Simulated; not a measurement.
Molecular dynamics of C2H6ClNSi (part 1 of 2)

C2H6ClNSi, SMILES CN(C)[Si]Cl, computed with RKS PBE-d3bjatm/def2-SVP.

The geometry comes from this level: PBE0-D4/def2-TZVP. Figures and captions count atoms from 1; the log counts them from 0 in places.

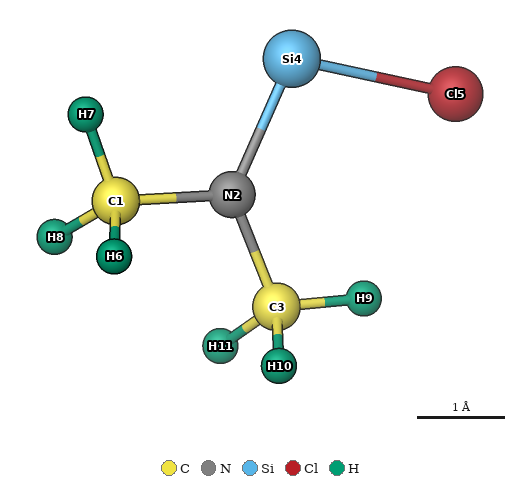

The starting structure (ball-and-stick view, seen at a tilt; atoms are numbered from 1 in the order of the input). Bond lengths as drawn: Cl–Si 2.11 Å, C–H 1.09 to 1.10 Å, C–N 1.44 to 1.45 Å and N–Si 1.71 Å.

## Input file
```yaml
crystal:
  periodic: [false, false, false]
  atoms:
    - {symbol: C, position_ang: [-0.222325, 1.314360, -0.479703]}
    - {symbol: N, position_ang: [0.026405, -0.107952, -0.337815]}
    - {symbol: C, position_ang: [0.092983, -0.526892, 1.043027]}
    - {symbol: Si, position_ang: [0.185353, -0.985219, -1.797320]}
    - {symbol: Cl, position_ang: [0.521073, -2.941376, -1.083060]}
    - {symbol: H, position_ang: [0.573613, 1.900574, -0.006641]}
    - {symbol: H, position_ang: [-0.265529, 1.587505, -1.537867]}
    - {symbol: H, position_ang: [-1.174316, 1.594221, -0.014533]}
    - {symbol: H, position_ang: [0.286677, -1.595242, 1.109208]}
    - {symbol: H, position_ang: [0.891600, 0.009859, 1.568295]}
    - {symbol: H, position_ang: [-0.850034, -0.306837, 1.557010]}
basis:
  gaussian: {orbitals: def2-SVP}
hamiltonian: {xc: {name: PBE}, dispersion: d3bjatm}
md: {timestep: 1 fs, n_steps: 20, ensemble: nvt_nose_hoover, temperature: 300, initial_velocities: maxwell_boltzmann, seed: 731}
```

Run on 4 threads of Arm Neoverse V1, 23 GiB of memory available, shared host.

Launched with:
```bash
dft run in.yaml --threads 4 --pin off --events-out ev --progress --plain --max-ram 10444MiB
```

## What the program printed
```
Functional definition: PBE
  name "PBE"
  cite "Perdew, Burke & Ernzerhof, Phys. Rev. Lett. 77, 3865 (1996) doi:10.1103/PhysRevLett.77.3865"
  parent pbe
  parameter kappa = 0.804
  parameter beta = 0.06672455060314922
  exchange = pbe_x(kappa = kappa, mu = beta*pi^2/3)
  correlation = pbe_c(beta = beta)
1227 factors; their error is unknown
mean field evaluation 1: about -24029.5836 eV, gradient 6.5e1 eV
mean field evaluation 2: about -23975.5064 eV, gradient 1.5e2 eV
mean field evaluation 4: about -24039.9348 eV, gradient 1.1e1 eV
mean field evaluation 8: about -24040.1911 eV, gradient 2.9e-1 eV
mean field evaluation 16: about -24040.1103 eV, gradient 3.2e-4 eV
mean field -24040.11032102 eV, -883.4577593254 hartree, gradient 2.9e-5 eV, S^2 0.000000; 0 other end points of the search recorded, 0 dependent functions left out
the calculation of the forces begins
reference -24040.11035498 eV, -883.4577605734 hartree; 28, 28 occupied and 80, 80 virtual orbitals, 1227 factors
md step     0: t =     0.00 fs  T =   300.0 K  F+E_penalty+E_count = -24040.39560995 eV  E_kin = 0.349002 eV  conserved = -24040.04660796 eV  (29 SCF iters)
these checks for a lower state are left out or cut short: starts, cluster_reference, orbital_swaps, neighbouring_geometries, increment
1227 factors; their error is unknown
mean field -24040.12121508 eV, -883.4581596749 hartree, gradient 2.6e-5 eV, S^2 0.000000; 0 other end points of the search recorded, 0 dependent functions left out
[... from here on the field's lines of each further geometry are left out, up to the last ...]
md step     1: t =     1.00 fs  T =   308.6 K  F+E_penalty+E_count = -24040.40622140 eV  E_kin = 0.358961 eV  conserved = -24040.04725979 eV  (31 SCF iters, 3 dispersion substeps)
md step     2: t =     2.00 fs  T =   276.0 K  F+E_penalty+E_count = -24040.36645308 eV  E_kin = 0.321131 eV  conserved = -24040.04532029 eV  (31 SCF iters, 3 dispersion substeps)
md step     3: t =     3.00 fs  T =   224.3 K  F+E_penalty+E_count = -24040.30376492 eV  E_kin = 0.260903 eV  conserved = -24040.04286438 eV  (31 SCF iters, 3 dispersion substeps)
md step     4: t =     4.00 fs  T =   183.9 K  F+E_penalty+E_count = -24040.25545362 eV  E_kin = 0.213952 eV  conserved = -24040.04151898 eV  (31 SCF iters, 3 dispersion substeps)
md step     5: t =     5.00 fs  T =   171.9 K  F+E_penalty+E_count = -24040.24200530 eV  E_kin = 0.199924 eV  conserved = -24040.04212745 eV  (31 SCF iters, 3 dispersion substeps)
md step     6: t =     6.00 fs  T =   180.3 K  F+E_penalty+E_count = -24040.25390883 eV  E_kin = 0.209738 eV  conserved = -24040.04426252 eV  (30 SCF iters, 3 dispersion substeps)
md step     7: t =     7.00 fs  T =   184.3 K  F+E_penalty+E_count = -24040.25994411 eV  E_kin = 0.214399 eV  conserved = -24040.04570140 eV  (31 SCF iters, 3 dispersion substeps)
md step     8: t =     8.00 fs  T =   169.7 K  F+E_penalty+E_count = -24040.24140804 eV  E_kin = 0.197477 eV  conserved = -24040.04416615 eV  (31 SCF iters, 3 dispersion substeps)
md step     9: t =     9.00 fs  T =   155.8 K  F+E_penalty+E_count = -24040.22239114 eV  E_kin = 0.181288 eV  conserved = -24040.04142722 eV  (30 SCF iters, 3 dispersion substeps)
md step    10: t =    10.00 fs  T =   172.0 K  F+E_penalty+E_count = -24040.24161819 eV  E_kin = 0.200122 eV  conserved = -24040.04192729 eV  (31 SCF iters, 3 dispersion substeps)
md step    11: t =    11.00 fs  T =   212.5 K  F+E_penalty+E_count = -24040.29173806 eV  E_kin = 0.247191 eV  conserved = -24040.04512360 eV  (31 SCF iters, 3 dispersion substeps)
md step    12: t =    12.00 fs  T =   240.6 K  F+E_penalty+E_count = -24040.32594426 eV  E_kin = 0.279855 eV  conserved = -24040.04685237 eV  (31 SCF iters, 3 dispersion substeps)
md step    13: t =    13.00 fs  T =   233.2 K  F+E_penalty+E_count = -24040.31620244 eV  E_kin = 0.271266 eV  conserved = -24040.04590621 eV  (31 SCF iters, 3 dispersion substeps)
md step    14: t =    14.00 fs  T =   199.5 K  F+E_penalty+E_count = -24040.27469896 eV  E_kin = 0.232123 eV  conserved = -24040.04374640 eV  (31 SCF iters, 3 dispersion substeps)
md step    15: t =    15.00 fs  T =   166.0 K  F+E_penalty+E_count = -24040.23385518 eV  E_kin = 0.193119 eV  conserved = -24040.04209064 eV  (31 SCF iters, 3 dispersion substeps)
md step    16: t =    16.00 fs  T =   153.1 K  F+E_penalty+E_count = -24040.21878492 eV  E_kin = 0.178135 eV  conserved = -24040.04218230 eV  (31 SCF iters, 3 dispersion substeps)
md step    17: t =    17.00 fs  T =   159.2 K  F+E_penalty+E_count = -24040.22765873 eV  E_kin = 0.185257 eV  conserved = -24040.04412487 eV  (32 SCF iters, 3 dispersion substeps)
md step    18: t =    18.00 fs  T =   161.1 K  F+E_penalty+E_count = -24040.23154240 eV  E_kin = 0.187399 eV  conserved = -24040.04608103 eV  (31 SCF iters, 3 dispersion substeps)
md step    19: t =    19.00 fs  T =   137.8 K  F+E_penalty+E_count = -24040.20348558 eV  E_kin = 0.160325 eV  conserved = -24040.04531477 eV  (32 SCF iters, 3 dispersion substeps)
the calculation of the forces begins
reference -24039.87619990 eV, -883.4491555329 hartree; 28, 28 occupied and 80, 80 virtual orbitals, 1227 factors
1227 factors; their error is unknown
mean field evaluation 192: about -24039.9578 eV, gradient 8.5e-2 eV
mean field -24039.87616555 eV, -883.4491542708 hartree, gradient 2.1e-5 eV, S^2 0.000000; 1 other end points of the search recorded, 0 dependent functions left out
the calculation of the forces begins
reference -24039.87619990 eV, -883.4491555329 hartree; 28, 28 occupied and 80, 80 virtual orbitals, 1227 factors
md step    20: t =    20.00 fs  T =   100.6 K  F+E_penalty+E_count = -24040.15694081 eV  E_kin = 0.117062 eV  conserved = -24040.04222103 eV  (31 SCF iters, 3 dispersion substeps)
```

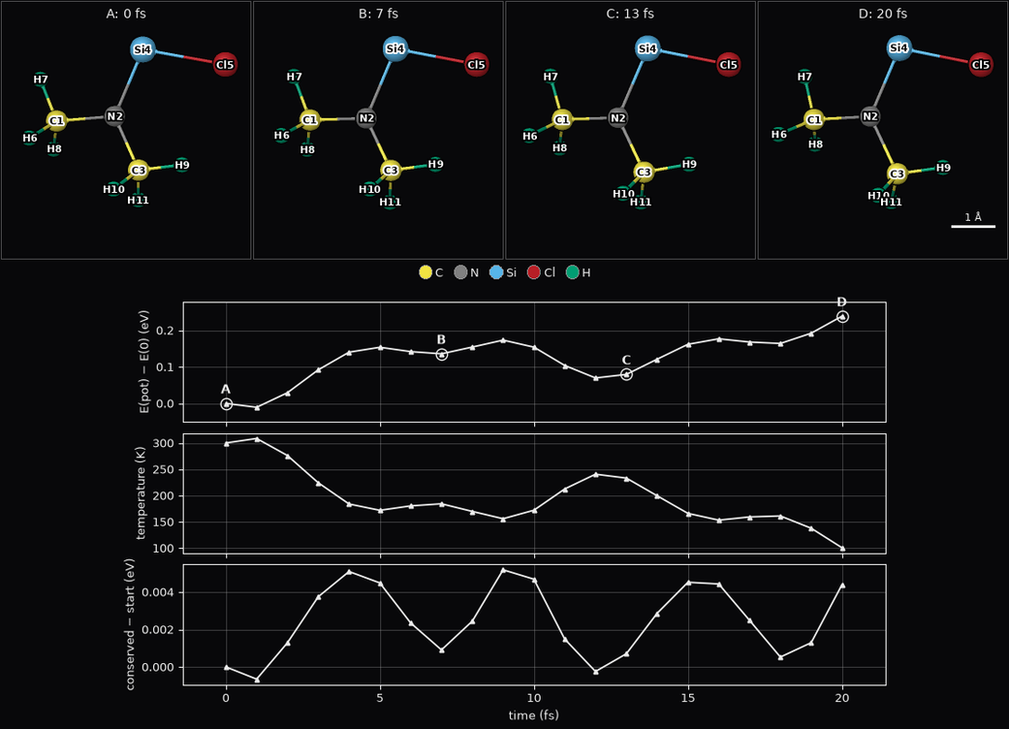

Frames of the molecular dynamics (ball-and-stick, seen at a tilt) above the curves, on which the letters mark them. The trajectory kept here has 21 frames over 20 fs. The temperature starts at 300 K, ranges from 101 to 309 K and averages 176 K over the second half. The potential energy ends 0.239 eV above its first value. The conserved quantity stays within 0.0058 eV. After an unweighted best fit of the last frame on the first, the root-mean-square displacement is 0.16 Å, and H10 has moved furthest (0.27 Å).

```
Total energy: -24040.15697515 eV, -883.4594738332 hartree
Atom 0 at    -0.277266     1.297654    -0.525301 Å, force     0.067733    -1.063813    -0.830073 eV/Å
Atom 1 at     0.135980    -0.098686    -0.313583 Å, force    -0.111462     0.083429     1.457296 eV/Å
Atom 2 at     0.109300    -0.566607     1.140879 Å, force    -1.674476     0.484004    -2.154447 eV/Å
Atom 3 at     0.201087    -0.989500    -1.826918 Å, force     0.043987     0.565177     0.110526 eV/Å
Atom 4 at     0.496793    -2.915536    -1.083910 Å, force     0.151546    -0.850904     0.198332 eV/Å
Atom 5 at     0.373099     2.089828    -0.162878 Å, force     0.785654     0.295990     0.353864 eV/Å
Atom 6 at    -0.424961     1.414653    -1.615492 Å, force     0.262545     0.292889    -0.273338 eV/Å
Atom 7 at    -1.264561     1.476635    -0.136331 Å, force    -1.123966     0.165734     0.770099 eV/Å
Atom 8 at     0.097331    -1.662033     1.150262 Å, force     0.250621    -0.303957     0.047797 eV/Å
Atom 9 at     0.894390    -0.158140     1.750130 Å, force     1.100793     0.433099     0.418602 eV/Å
Atom 10 at    -0.860156    -0.216817     1.584980 Å, force     0.247025    -0.101646    -0.098658 eV/Å
Dipole moment:    -0.127057     0.441193     0.357402 e Å
```

## Trajectory as extended XYZ (Å, eV, eV/Å), 21 frames, from step=0 to step=20
```
11
Properties=species:S:1:pos:R:3:forces:R:3 step=0 time_fs=0.0 energy=-24040.39561 temperature=300.0
C    -0.2223    1.3144   -0.4797    0.0441  -0.2530  -0.0071
N     0.0264   -0.1080   -0.3378   -0.0624   0.3342   0.6024
C     0.0930   -0.5269    1.0430   -0.0081   0.0622  -0.2313
Si    0.1854   -0.9852   -1.7973    0.0307  -0.1455  -1.1104
Cl    0.5211   -2.9414   -1.0831    0.0749  -0.4320   0.1835
H     0.5736    1.9006   -0.0066    0.3897   0.3347   0.2429
H    -0.2655    1.5875   -1.5379   -0.0245   0.1539  -0.5366
H    -1.1743    1.5942   -0.0145   -0.4821   0.1814   0.2389
H     0.2867   -1.5952    1.1092    0.1082  -0.6052   0.0233
H     0.8916    0.0099    1.5683    0.3920   0.2614   0.3003
H    -0.8500   -0.3068    1.5570   -0.4626   0.1079   0.2940
11
Properties=species:S:1:pos:R:3:forces:R:3 step=1 time_fs=1.0 energy=-24040.40622 temperature=308.6
C    -0.2279    1.3086   -0.4855   -0.0763   0.2697   0.5431
N     0.0355   -0.1061   -0.3272   -0.1961   0.1817  -0.0877
C     0.0884   -0.5264    1.0404    0.8406   0.1069   0.3713
Si    0.1863   -0.9876   -1.7985    0.0050   0.0323  -0.8816
Cl    0.5195   -2.9379   -1.0838    0.0921  -0.5064   0.1968
H     0.5862    1.9007   -0.0129   -0.0463   0.1437   0.0666
H    -0.2600    1.5840   -1.5476   -0.0936   0.0721  -0.4027
H    -1.1983    1.5921   -0.0009    0.2101   0.0244  -0.1425
H     0.2882   -1.5987    1.1099    0.0258  -0.4559  -0.0169
H     0.9192    0.0010    1.5773   -0.2140  -0.0357  -0.0024
H    -0.8479   -0.3070    1.5595   -0.5474   0.1673   0.3560
11
Properties=species:S:1:pos:R:3:forces:R:3 step=2 time_fs=2.0 energy=-24040.36645 temperature=276.0
C    -0.2335    1.3031   -0.4909   -0.0801   0.7603   0.8716
N     0.0444   -0.1041   -0.3166   -0.3276   0.0551  -0.7609
C     0.0844   -0.5258    1.0381    1.3996  -0.0247   1.0179
Si    0.1872   -0.9900   -1.7999   -0.0168   0.2010  -0.6632
Cl    0.5179   -2.9346   -1.0844    0.1088  -0.5789   0.2084
H     0.5983    1.9023   -0.0185   -0.4528  -0.0326  -0.0970
H    -0.2554    1.5812   -1.5612   -0.1513  -0.0415  -0.1351
H    -1.2202    1.5903    0.0113    0.7459  -0.0972  -0.4544
H     0.2900   -1.6064    1.1104   -0.0795  -0.1689  -0.0595
H     0.9447   -0.0081    1.5862   -0.7106  -0.2448  -0.2343
H    -0.8509   -0.3055    1.5654   -0.4355   0.1723   0.3064
11
Properties=species:S:1:pos:R:3:forces:R:3 step=3 time_fs=3.0 energy=-24040.30377 temperature=224.3
C    -0.2391    1.2982   -0.4955    0.0257   1.1164   0.9681
N     0.0532   -0.1021   -0.3066   -0.4504  -0.0520  -1.3858
C     0.0816   -0.5252    1.0365    1.5981  -0.2520   1.6169
Si    0.1882   -0.9923   -1.8016   -0.0354   0.3597  -0.4595
Cl    0.5163   -2.9315   -1.0850    0.1247  -0.6498   0.2197
H     0.6060    1.9035   -0.0250   -0.7356  -0.1366  -0.2026
H    -0.2522    1.5779   -1.5761   -0.1981  -0.1581   0.1711
H    -1.2350    1.5875    0.0192    1.0351  -0.1624  -0.6438
H     0.2910   -1.6158    1.1104   -0.1851   0.1385  -0.0948
H     0.9634   -0.0197    1.5929   -1.0088  -0.3319  -0.3500
H    -0.8581   -0.3023    1.5743   -0.1702   0.1281   0.1607
11
Properties=species:S:1:pos:R:3:forces:R:3 step=4 time_fs=4.0 energy=-24040.25545 temperature=183.9
C    -0.2448    1.2943   -0.4994    0.2105   1.2871   0.8902
N     0.0616   -0.1001   -0.2975   -0.5581  -0.1486  -1.9310
C     0.0801   -0.5249    1.0363    1.4955  -0.4843   2.0739
Si    0.1891   -0.9945   -1.8035   -0.0511   0.5083  -0.2721
Cl    0.5148   -2.9285   -1.0855    0.1399  -0.7192   0.2315
H     0.6068    1.9034   -0.0334   -0.8528  -0.1452  -0.2333
H    -0.2509    1.5732   -1.5893   -0.2343  -0.2489   0.4211
H    -1.2399    1.5832    0.0209    1.0621  -0.1675  -0.6965
H     0.2903   -1.6239    1.1094   -0.2693   0.3649  -0.1146
H     0.9725   -0.0344    1.5963   -1.0877  -0.3040  -0.3432
H    -0.8670   -0.2980    1.5846    0.1452   0.0574  -0.0261
11
Properties=species:S:1:pos:R:3:forces:R:3 step=5 time_fs=5.0 energy=-24040.24201 temperature=171.9
C    -0.2503    1.2913   -0.5026    0.4576   1.2502   0.6923
N     0.0696   -0.0982   -0.2897   -0.6452  -0.2415  -2.3634
C     0.0798   -0.5249    1.0378    1.1779  -0.6691   2.2992
Si    0.1900   -0.9966   -1.8054   -0.0641   0.6465  -0.1022
Cl    0.5133   -2.9257   -1.0860    0.1541  -0.7867   0.2445
H     0.5993    1.9019   -0.0441   -0.7941  -0.0551  -0.1875
H    -0.2519    1.5661   -1.5985   -0.2589  -0.2948   0.5512
H    -1.2347    1.5773    0.0160    0.8287  -0.1127  -0.6090
H     0.2870   -1.6285    1.1073   -0.3184   0.4520  -0.1141
H     0.9711   -0.0520    1.5963   -0.9458  -0.1748  -0.2171
H    -0.8745   -0.2931    1.5948    0.4082  -0.0140  -0.1939
```

Timing: the run behind this (11 atoms in its input) took 27 s (wall time) on 4 threads of Arm Neoverse V1. The machine was shared, and the program was a development build.
